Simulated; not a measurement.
Run report: TiO$_{2}$, single-point calculation

System: TiO$_{2}$ (P4₂/mnm, 6 atoms in the cell).
Method: DFT r2SCAN+U, scalar-relativistic, plane waves, PAW, Ueff = 4 eV on Ti d, spin-polarised.

The structure derives from an entry of the Crystallography Open Database. Figures and captions count atoms from 1; the log counts them from 0 in places.

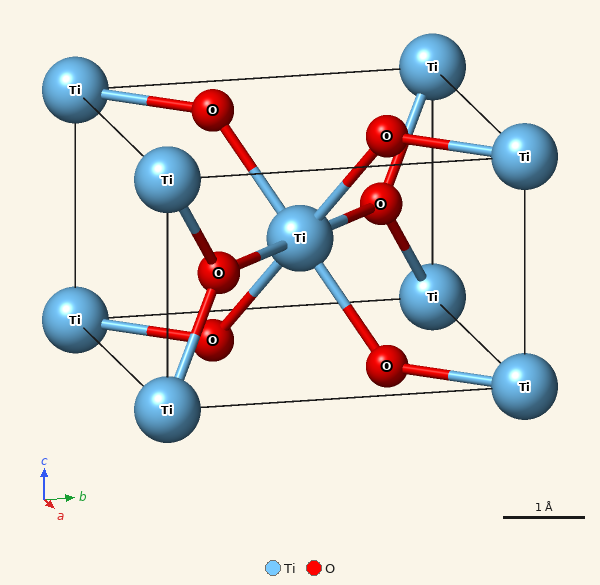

*The input geometry (ball-and-stick view of the cell of the calculation, seen slightly off an axis). An atom can appear more than once, as a periodic image.*

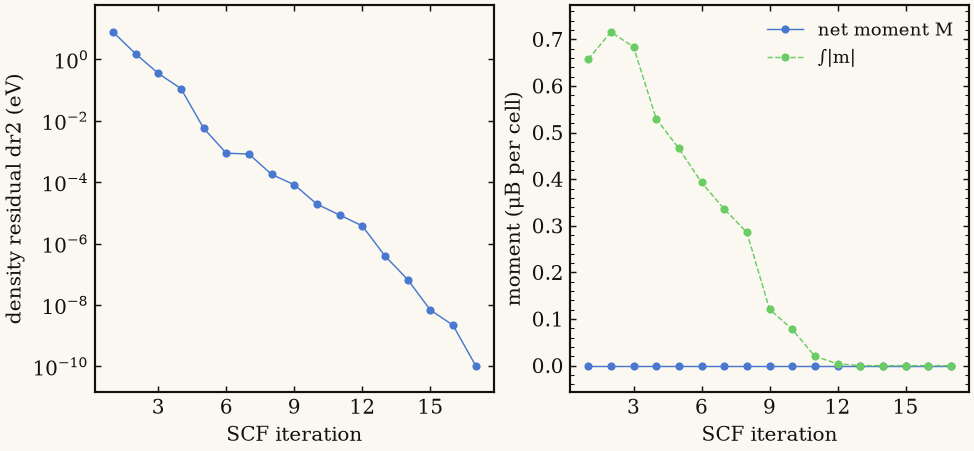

*Convergence of the self-consistent field: density residual dr2 and magnetic moment against the SCF iteration.*

The residual falls at every step. The net moment stays at 0.0 μB per cell, and ∫|m| falls to zero.

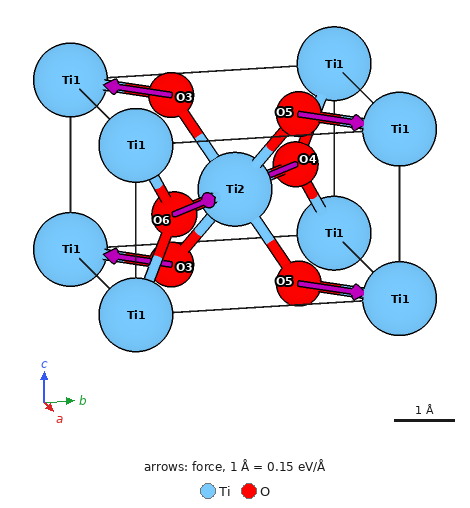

*Forces on the atoms as pink arrows (ball-and-stick view of the cell of the calculation, seen slightly off an axis; atoms are numbered from 1 in the order of the input).*

The largest act on all 4 O atoms (0.20 eV/Å). The geometry is not a stationary point of this energy.

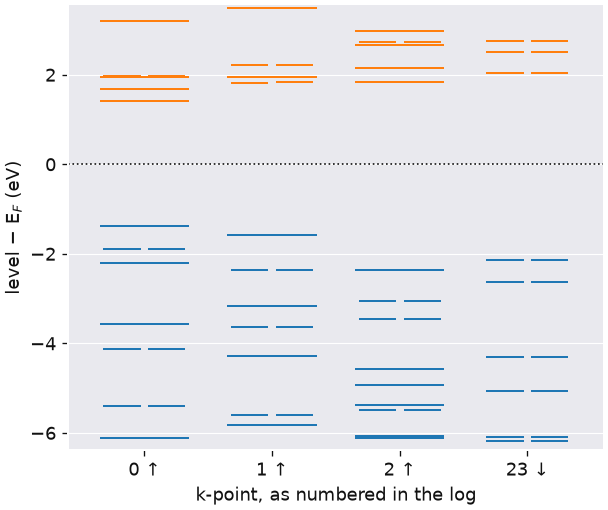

*Kohn–Sham levels near the Fermi level (dotted) at the few k-points that the log prints; levels within 0.02 eV of each other stand side by side.*

Among these points the highest filled and lowest empty levels are 2.80 eV apart; the gap on the full mesh, 2.77 eV, has an edge at a point that isn't printed.

These pictures come from the run below.

### Input
```yaml
crystal:
  lattice:
    - [4.594, 0.0, 0.0]
    - [0.0, 4.594, 0.0]
    - [0.0, 0.0, 2.959]
  atoms:
    - { symbol: Ti, position: [0.0, 0.0, 0.0], spin: 1.0 }
    - { symbol: Ti, position: [0.5, 0.5, 0.5], spin: 1.0 }
    - { symbol: O, position: [0.306, 0.306, 0.0] }
    - { symbol: O, position: [0.194, 0.806, 0.5] }
    - { symbol: O, position: [0.694, 0.694, 0.0] }
    - { symbol: O, position: [0.806, 0.194, 0.5] }
basis:
  ecutwfc: 500
kpoints:
  mp_grid: { grid: [4, 4, 6] }
hamiltonian:
  xc: r2scan
  hubbard: { sites: [{ species: Ti, l: d, u_eff: 4.0 }] }
scf:
  occupations: { method: gaussian, width: 0.1 }
  lower_state_search: "off"
output:
  forces: true
  stress: true
  eigenvalues: true
  populations: true
magnetization:
  spin_polarized: true
```

Launched with:
```bash
dft run input.yaml --threads 2 --pin off --max-ram 5120MiB --backend cpu --events-out ev --progress --plain --runs-dir out
```

### Log
```
Ti: projections on atomic orbitals take those of the free atom [Ne] 3s2 3p6 3d2 4s2, of charge +0.00 (hamiltonian.pseudopotentials.projection_atoms); the dataset's partial waves leave at most 4.1e-7 of an orbital's norm unspanned inside its sphere
O: projections on atomic orbitals take those of the free atom [He] 2s2 2p4, of charge +0.00 (hamiltonian.pseudopotentials.projection_atoms); the dataset's partial waves leave at most 1.9e-8 of an orbital's norm unspanned inside its sphere
Engine: dft, aarch64-unknown-linux-gnu
Pseudopotentials: kind: paw
Pseudopotential: Ti, paw, valence charge 12, recommended cutoff 500 eV (meta_gga), Ti.paw
Pseudopotential: O, paw, valence charge 6, recommended cutoff 500 eV (meta_gga), O.paw
Functional definition: r2SCAN
  parameter k0 = 0.174
  parameter k1 = 0.065
  parameter a1 = 4.9479
  exchange = r2scan_x(k0 = k0, k1 = k1, a1 = a1)
  correlation = r2scan_c
Crystal: 6 atoms, lattice volume = 62.449 Å³
Basis set: ecut = 500 eV, 1559 PW (Γ), exchange–correlation on 144×144×96 points (64 copies of the dense FFT grid, shifted against one another)
Bands: 31, of which v1, the nominal top of the filled ones, is band 24 counted from 1 (23 counted from 0)
Symmetry: 16 space group operations
Space group: P42/mnm (ITA 136), of the structure as read, at distance tolerance 4.0e-5 Å
Magnetic group: BNS 136.495 (UNI 1155), of the structure as read, at distance tolerance 4.0e-5 Å
k-points: 24 of 96
Non-local potential: Ti, projectors of the file, l = 0: 3, l = 1: 2, l = 2: 3, l = 3: 1
Non-local potential: O, projectors of the file, l = 0: 2, l = 1: 2, l = 2: 1
PAW form: soft (Blöchl's): semilocal exchange-correlation on the pseudo side does not see the compensation charge
PAW frozen core: Ti, regenerated for the run's functional (the file was generated under x = pbe(κ = 0.804, μ = 0.2195149727645171), c = pbe(β = 0.06672455060314922))
PAW frozen core: O, regenerated for the run's functional (the file was generated under x = pbe(κ = 0.804, μ = 0.2195149727645171), c = pbe(β = 0.06672455060314922))
PAW one-centre angular grid: Ti, 590 points (default); XC on 160 Gauss nodes
PAW one-centre angular grid: O, 302 points (default); XC on 160 Gauss nodes
Initial density: superposition of atomic densities (chi_scale 0.1, normalization cell, long waves kept (reshape's long-wave potential 0.00 eV rms))
Starting moments: Σ|m| = 2 μB on 2 of 6 sites
Initial wavefunctions: pseudopotential atomic-orbital guess
Functional: x = r2scan, c = r2scan; τ floored in thin density (d = 2e-4 eV/Å³)
SCF iter   1: F=-7281.767229 eV  HF=-7286.035121 eV  |F-HF|=4.27e0  |Δ(HF+E_count)|=         —  Δρ=7.82e-2 (↑7.82e-2 ↓6.09e-2)  dr2=7.84e0  dr2_τ=3.21e-1  dr2_m=1.10e0  M=0.000 μB ∫|m|=0.657 μB  β_m=0.30  ethr=3.10e-3  ⟨swp⟩=5.2  Hψ=6172  notcnv=0
preconditioner: auto → Resta (q_TF=auto, 2.611 Å⁻¹)  ε∞=5.9  [insulator: Δε(μ)=3.164 eV  Ē_g=11.977 eV  σ=0.100 eV  W_gap=1.00  n_scr=18 (ndim 8)  ℏωp=26.6 eV  f_vac=0.000  D(μ)=0.00/eV (n_scr^D=0)  ε∞_Penn≈5.9]
spin=Collinear: Resta preconditioning applied to the charge; magnetization (m = ρ↑ − ρ↓) channel mixes plain (no charge-response kernel on spin).
SCF iter   2: F=-7285.522477 eV  HF=-7285.483425 eV  |F-HF|=3.91e-2  |Δ(HF+E_count)|=   5.52e-1  Δρ=4.24e-2 (↑4.24e-2 ↓3.74e-2)  dr2=1.52e0  dr2_τ=4.26e-2  dr2_m=5.24e-1  M=0.000 μB ∫|m|=0.716 μB  β_m=0.30  ethr=3.10e-3  ⟨swp⟩=2.4  Hψ=3122  notcnv=0  defer=54  κ⁻¹=1.0e0(r=1)
SCF iter   3: F=-7286.062088 eV  HF=-7285.776382 eV  |F-HF|=2.86e-1  |Δ(HF+E_count)|=   2.93e-1  Δρ=2.91e-2 (↑2.49e-2 ↓2.91e-2)  dr2=3.50e-1  dr2_τ=2.23e-2  dr2_m=2.63e-1  M=0.000 μB ∫|m|=0.684 μB  β_m=0.30  ethr=3.10e-3  ⟨swp⟩=2.0  Hψ=2488  notcnv=0  defer=54  κ⁻¹=6.8e-3(r=2)
SCF iter   4: F=-7286.074377 eV  HF=-7286.008371 eV  |F-HF|=6.60e-2  |Δ(HF+E_count)|=   2.32e-1  Δρ=2.05e-2 (↑2.05e-2 ↓1.51e-2)  dr2=1.12e-1  dr2_τ=4.84e-3  dr2_m=1.61e-1  M=0.000 μB ∫|m|=0.530 μB  β_m=0.30  ethr=7.30e-4  ⟨swp⟩=2.4  Hψ=2557  notcnv=0  defer=54  κ⁻¹=2.0e-3(r=3)
SCF iter   5: F=-7286.155669 eV  HF=-7286.069835 eV  |F-HF|=8.58e-2  |Δ(HF+E_count)|=   6.15e-2  Δρ=1.27e-2 (↑1.27e-2 ↓1.27e-2)  dr2=5.71e-3  dr2_τ=2.46e-3  dr2_m=9.03e-2  M=0.000 μB ∫|m|=0.466 μB  β_m=0.30  ethr=2.34e-4  ⟨swp⟩=2.4  Hψ=2930  notcnv=0  defer=57  κ⁻¹=8.2e-5(r=4)
SCF iter   6: F=-7286.166229 eV  HF=-7286.117309 eV  |F-HF|=4.89e-2  |Δ(HF+E_count)|=   4.75e-2  Δρ=9.87e-3 (↑9.87e-3 ↓9.72e-3)  dr2=8.84e-4  dr2_τ=1.07e-3  dr2_m=5.46e-2  M=0.000 μB ∫|m|=0.393 μB  β_m=0.30  ethr=1.19e-5  ⟨swp⟩=2.0  Hψ=2608  notcnv=0  defer=57  κ⁻¹=2.5e-6(r=5)
SCF iter   7: F=-7286.172860 eV  HF=-7286.143569 eV  |F-HF|=2.93e-2  |Δ(HF+E_count)|=   2.63e-2  Δρ=8.07e-3 (↑7.20e-3 ↓8.07e-3)  dr2=8.25e-4  dr2_τ=6.35e-4  dr2_m=3.33e-2  M=0.000 μB ∫|m|=0.336 μB  β_m=0.30  ethr=1.84e-6  ⟨swp⟩=2.6  Hψ=2767  notcnv=0  defer=57
Mixer restart at iter 7: flushing history
spin-set hold released at iteration 7 (site moments contracting): the magnetisation degrees of freedom join the quasi-Newton model from the next iteration; the mixer history was flushed
SCF iter   8: F=-7286.177665 eV  HF=-7286.159335 eV  |F-HF|=1.83e-2  |Δ(HF+E_count)|=   1.58e-2  Δρ=6.25e-3 (↑5.93e-3 ↓6.25e-3)  dr2=1.79e-4  dr2_τ=3.92e-4  dr2_m=2.12e-2  M=0.000 μB ∫|m|=0.286 μB  β_m=0.30  ethr=1.72e-6  ⟨swp⟩=2.0  Hψ=2500  notcnv=0  defer=57  κ⁻¹=1.0e0(r=1)
SCF iter   9: F=-7286.186392 eV  HF=-7286.184782 eV  |F-HF|=1.61e-3  |Δ(HF+E_count)|=   2.54e-2  Δρ=2.30e-3 (↑2.30e-3 ↓2.07e-3)  dr2=8.26e-5  dr2_τ=6.02e-5  dr2_m=2.68e-3  M=0.000 μB ∫|m|=0.121 μB  β_m=0.30  ethr=3.72e-7  ⟨swp⟩=3.2  Hψ=3521  notcnv=0  defer=57  κ⁻¹=7.6e-3(r=2)
SCF iter  10: F=-7286.187341 eV  HF=-7286.186545 eV  |F-HF|=7.96e-4  |Δ(HF+E_count)|=   1.76e-3  Δρ=1.54e-3 (↑1.52e-3 ↓1.54e-3)  dr2=1.92e-5  dr2_τ=2.96e-5  dr2_m=1.32e-3  M=0.000 μB ∫|m|=0.078 μB  β_m=0.30  ethr=1.72e-7  ⟨swp⟩=3.0  Hψ=2827  notcnv=0  defer=57  κ⁻¹=4.0e-3(r=3)
SCF iter  11: F=-7286.187962 eV  HF=-7286.187904 eV  |F-HF|=5.82e-5  |Δ(HF+E_count)|=   1.36e-3  Δρ=4.27e-4 (↑3.31e-4 ↓4.27e-4)  dr2=8.54e-6  dr2_τ=2.91e-6  dr2_m=7.92e-5  M=0.000 μB ∫|m|=0.020 μB  β_m=0.30  ethr=4.01e-8  ⟨swp⟩=3.2  Hψ=3366  notcnv=0  defer=57  κ⁻¹=1.3e-3(r=4)
SCF iter  12: F=-7286.188011 eV  HF=-7286.187997 eV  |F-HF|=1.36e-5  |Δ(HF+E_count)|=   9.37e-5  Δρ=1.33e-4 (↑1.33e-4 ↓1.25e-4)  dr2=3.77e-6  dr2_τ=2.59e-7  dr2_m=5.47e-6  M=0.000 μB ∫|m|=0.004 μB  β_m=0.30  ethr=1.78e-8  ⟨swp⟩=3.0  Hψ=3122  notcnv=0  defer=57  κ⁻¹=3.6e-5(r=5)
SCF iter  13: F=-7286.188014 eV  HF=-7286.188014 eV  |F-HF|=2.51e-7  |Δ(HF+E_count)|=   1.70e-5  Δρ=2.38e-5 (↑2.38e-5 ↓1.18e-5)  dr2=3.96e-7  dr2_τ=1.18e-8  dr2_m=5.93e-8  M=0.000 μB ∫|m|=0.000 μB  β_m=0.30  ethr=7.86e-9  ⟨swp⟩=2.6  Hψ=2699  notcnv=0  defer=57  κ⁻¹=1.1e-6(r=6)
iter 14 did not close the SCF: its close was put off for a magnetic moment that had not settled (scf_convergence_deferred on its scf_iter line)
SCF iter  14: F=-7286.188014 eV  HF=-7286.188014 eV  |F-HF|=4.64e-8  |Δ(HF+E_count)|=   3.15e-8  Δρ=8.72e-6 (↑8.13e-6 ↓8.72e-6)  dr2=6.76e-8  dr2_τ=1.45e-9  dr2_m=1.30e-8  M=0.000 μB ∫|m|=0.000 μB  β_m=0.30  ethr=2.08e-10  ⟨swp⟩=10.1  Hψ=6305  notcnv=0  κ⁻¹=7.8e-7(r=7)
iter 15 did not close the SCF: its close was put off for a magnetic moment that had not settled (scf_convergence_deferred on its scf_iter line)
SCF iter  15: F=-7286.188014 eV  HF=-7286.188014 eV  |F-HF|=8.12e-9  |Δ(HF+E_count)|=   6.01e-8  Δρ=3.55e-6 (↑3.55e-6 ↓2.79e-6)  dr2=6.86e-9  dr2_τ=2.69e-10  dr2_m=2.13e-9  M=0.000 μB ∫|m|=0.000 μB  β_m=0.30  ethr=1.41e-10  ⟨swp⟩=2.9  Hψ=5108  notcnv=0  κ⁻¹=7.5e-8(r=8)
iter 16 did not close the SCF: its close was put off for a magnetic moment that had not settled (scf_convergence_deferred on its scf_iter line)
SCF iter  16: F=-7286.188014 eV  HF=-7286.188014 eV  |F-HF|=3.11e-10  |Δ(HF+E_count)|=   1.02e-8  Δρ=1.54e-6 (↑1.40e-6 ↓1.54e-6)  dr2=2.20e-9  dr2_τ=7.80e-11  dr2_m=1.43e-10  M=0.000 μB ∫|m|=0.000 μB  β_m=0.30  ethr=1.43e-11  ⟨swp⟩=1.6  Hψ=4478  notcnv=0  κ⁻¹=3.1e-8(r=8)
SCF iter  17: F=-7286.188014 eV  HF=-7286.188014 eV  |F-HF|=9.64e-11  |Δ(HF+E_count)|=  4.46e-10  Δρ=3.68e-7 (↑3.14e-7 ↓3.68e-7)  dr2=1.06e-10  dr2_τ=3.83e-12  dr2_m=8.57e-12  M=0.000 μB ∫|m|=0.000 μB  ethr=4.58e-12  ⟨swp⟩=1.0  Hψ=4189  notcnv=0
WARN: the starting moments were not kept: the SCF closed with an absolute magnetisation of 2.1e-6 μB, where they sum to 2 μB in size (2 sites). That is at most 0.1 of that sum. Measured as dr2_m measures the in/out step, that magnetisation stands 6.4e-13 eV from none, at or under the dr2_threshold of 1.0e-7 eV: it is no larger than a step whose dr2_m would equal this threshold. The system may hold no moment; this SCF shows only that its start led to no more than that. To try another start: raise the starting moments (crystal.atoms[].spin, magnetization.per_species, magnetization.initial_magnetization, or on a non-collinear deck that types none of these the spinor_matrix: blocks that start its atoms; where the total moment is fixed, keep their sum and leave initial_magnetization as it is; typed ones take the place of any that the run laid by itself, positive ones on a crystal's lanthanoids without a Hubbard term where scf.initial_density.shell_occupations: [] is typed) or, if the notice of its spin-set hold's release reads "site moments contracting" or "site moments show no strong build", lengthen the hold (scf.mixing.spin_hold: { on: { confirm: 4 } }). Each may lead to a state that holds a moment. A second SCF, from the converged charge density, with the starting moments and any scf.initial_density.shell_occupations laid on it anew, would have followed, and was not run: the deck does not ask for one (magnetization.retry_lost_moments is false, the default). To let it run, set magnetization.retry_lost_moments: true and run the deck again, where that key's refused combinations let it; where memory then withholds it, that run's warning says so.
SCF 1 converged in 17 iterations: F = -7286.188014 eV  dr2 = 1.06e-10
  greatest PAW one-centre occupation: 1.000 electrons in one spin orbital (limit 2), on the Ti atom at site 0 (counted from 0), in its partial waves of l = 0
this state was not tested for a lower state beside it, because the mixer in use, unlike msr1, does not test its closes by its own steps (another_mixer; see scf.mixing.algorithm and scf.lower_state_search)
SCF converged after 17 iterations
Magnetization: 0.0000 μB (24.0000 up, 24.0000 down)
Absolute magnetization: 0.0000 μB (∫|ρ↑−ρ↓|, with the PAW one-centre terms)
Spin contamination: 0.0000 ħ² per cell (⟨S²⟩ above its minimum at these occupations)
Per-site moments (μB) at R_I (Å): [(1.2652251886105952e-7, 0.8017288987919218), (1.2652251894893784e-7, 0.8017288987919218), (-1.763275289764577e-7, 0.8017288987919219), (-1.7632752906522744e-7, 0.8017288987919218), (-1.7632752898693952e-7, 0.8017288987919218), (-1.7632752900063551e-7, 0.8017288987919218)]
Free energy (F): -7286.188014 eV
Harris-Foulkes:  -7286.188014 eV  (|F-HF|=9.64e-11)
Internal energy: -7286.188014 eV  (E = F + TS)
E sigma→0 (E₀):  -7286.188014 eV
Fermi energy:    10.511965 eV
--- Per-component energies (eV) ---
  E_band       = -442.008113
  E_kinetic    = 1252.255760
  E_local      = -3075.514441  (includes V_loc(G=0)·N_el)
  E_nonlocal   = 189.039222
  E_hartree    = 1166.276107
  E_xc         = -483.986886
  E_vxc        = -694.578372  (∫ρ·V_xc dr)
  E_hubbard    = 6.150898  (on-site DFT+U / exact-exchange correction)
  E_vhub       = 4.300625  (the Hubbard potential's part of the band-sum identity)
  E_paw        = -2746.098808  (= ΣΔE_a)
  E_vpaw       = -495.634528  (= ΣTr[D̂ρ^β])
  E_aug_tail   = 0.004769  (compensation charges beyond the density's cutoff)
  E_vtau       = 45.566391  (kinetic-family band-sum trace: ∫τ·v_τ [+ j·A + Jᵃ·Aᵃ] dr)
  E_ewald      = -3593.679957
  E_core_change = -0.634678  (= ΣΔE_core)
  E_smearing   = -0.000000  (= −TS)
  E_closure    = -0.000000  (closes the sum)
  Σ components = -7286.188014   (vs F -7286.188014, Δ=0.00e0)
--- Forces (eV/Å), atoms counted from 1 ---
  atom   1  Ti     0.00000000     0.00000000     0.00000000
  atom   2  Ti    -0.00000000     0.00000000     0.00000000
  atom   3  O     -0.14415709    -0.14415709     0.00000000
  atom   4  O      0.14415709    -0.14415709     0.00000000
  atom   5  O      0.14415709     0.14415709     0.00000000
  atom   6  O     -0.14415709     0.14415709     0.00000000
  max |Σ_I F_I| component: 5.55e-17 eV/Å
--- Stress (GPa, compression-positive) ---
        2.648632       0.000000       0.000000
        0.000000       2.648632       0.000000
        0.000000       0.000000       6.821799
  P = ⅓ Tr σ = 4.0397 GPa (40.397 kbar)
--- Band table (eV; the first three rows and the last of 48) ---
  k-point 0 ↑: bands = ["-51.0665", "-51.0478", "-26.2606", "-26.2606", "-26.0972", "-26.0972", "-26.0447", "-26.0115", "-10.2237", "-8.9337", "-8.2882", "-8.2882", "3.2713", "3.7003", "4.3886", "5.1151", "5.1151", "6.3818", "6.3818", "6.9463", "8.2957", "8.6130", "8.6130", "9.1287", "11.9295", "12.1818", "12.4531", "12.4732", "12.4732", "13.7096", "14.1797"]
  k-point 1 ↑: bands = ["-51.0564", "-51.0412", "-26.2304", "-26.2304", "-26.1519", "-26.1260", "-26.0928", "-26.0928", "-9.9417", "-8.7889", "-8.3976", "-8.3976", "3.6301", "3.9669", "4.6966", "4.9012", "4.9012", "6.2215", "6.8793", "6.8793", "7.3475", "8.1504", "8.1504", "8.9391", "12.3224", "12.3405", "12.4545", "12.7211", "12.7211", "13.9989", "14.1289"]
  k-point 2 ↑: bands = ["-51.0321", "-51.0254", "-26.3626", "-26.3515", "-26.1648", "-26.1648", "-26.0898", "-26.0898", "-9.2849", "-8.6232", "-8.6232", "-8.5721", "4.4044", "4.4464", "5.0178", "5.0178", "5.1347", "5.5739", "5.9273", "7.0601", "7.0601", "7.4451", "7.4451", "8.1529", "12.3481", "12.6580", "13.1815", "13.2362", "13.2362", "13.4961", "14.6951"]
  k-point 23 ↓: bands = ["-51.0179", "-51.0179", "-26.4636", "-26.4636", "-26.1162", "-26.1162", "-26.1069", "-26.1069", "-8.8204", "-8.8204", "-8.5875", "-8.5875", "4.3205", "4.3205", "4.4264", "4.4264", "5.4469", "5.4469", "6.2063", "6.2063", "7.8800", "7.8800", "8.3705", "8.3705", "12.5582", "12.5582", "13.0242", "13.0242", "13.2617", "13.2617", "15.2291"]
Occupation matrices written to [file]
--- Löwdin populations: 6 sites ---
  site symbol       q [e]    m [muB]
     0     Ti     10.3876     0.0000
     1     Ti     10.3876     0.0000
     2      O      6.7587    -0.0000
     3      O      6.7587    -0.0000
     4      O      6.7587    -0.0000
     5      O      6.7587    -0.0000
  spilling = 0.003960 (of n_electrons = 48.000000)
```

### File populations.tsv
```
# site	symbol	l	j	q_up	q_dn
# orbitals = lowdin
# n_electrons = 48.000000
# spilling = 0.003960
# projection_atom_Ti: [Ne] 3s2 3p6 3d2 4s2
# projection_atom_O: [He] 2s2 2p4
0	Ti	0_3S	-	0.962927	0.962927
0	Ti	0_4S	-	0.223921	0.223921
0	Ti	1_3P	-	2.993828	2.993828
0	Ti	2_3D	-	1.013119	1.013119
1	Ti	0_3S	-	0.962927	0.962927
1	Ti	0_4S	-	0.223921	0.223921
1	Ti	1_3P	-	2.993828	2.993828
1	Ti	2_3D	-	1.013119	1.013119
2	O	0_2S	-	0.880993	0.880993
2	O	1_2P	-	2.498349	2.498349
3	O	0_2S	-	0.880993	0.880993
3	O	1_2P	-	2.498349	2.498349
4	O	0_2S	-	0.880993	0.880993
4	O	1_2P	-	2.498349	2.498349
5	O	0_2S	-	0.880993	0.880993
5	O	1_2P	-	2.498349	2.498349
```

### Key numbers

```tsv
quantity	value
outcome	converged
space group (tolerance 0.01 Å)	P4₂/mnm (136)
electrons treated	48
free energy	−7286.1880 eV
Fermi energy	10.512 eV
gap on the k-point mesh	2.77 eV
net moment of the cell	0.00 μB
integrated absolute moment	0.00 μB
pressure	4.04 GPa
largest force (length of the vector)	0.204 eV/Å
hardware	2 threads of Arm Neoverse V2, 24 GiB of memory available, shared host
wall time	15 s (CPU time 28 s)
peak memory	0.59 GiB
```

### Remarks

The electronic state found may not be the lowest one. The program warns: some starting moments were not kept; the state was not tested for a lower one.
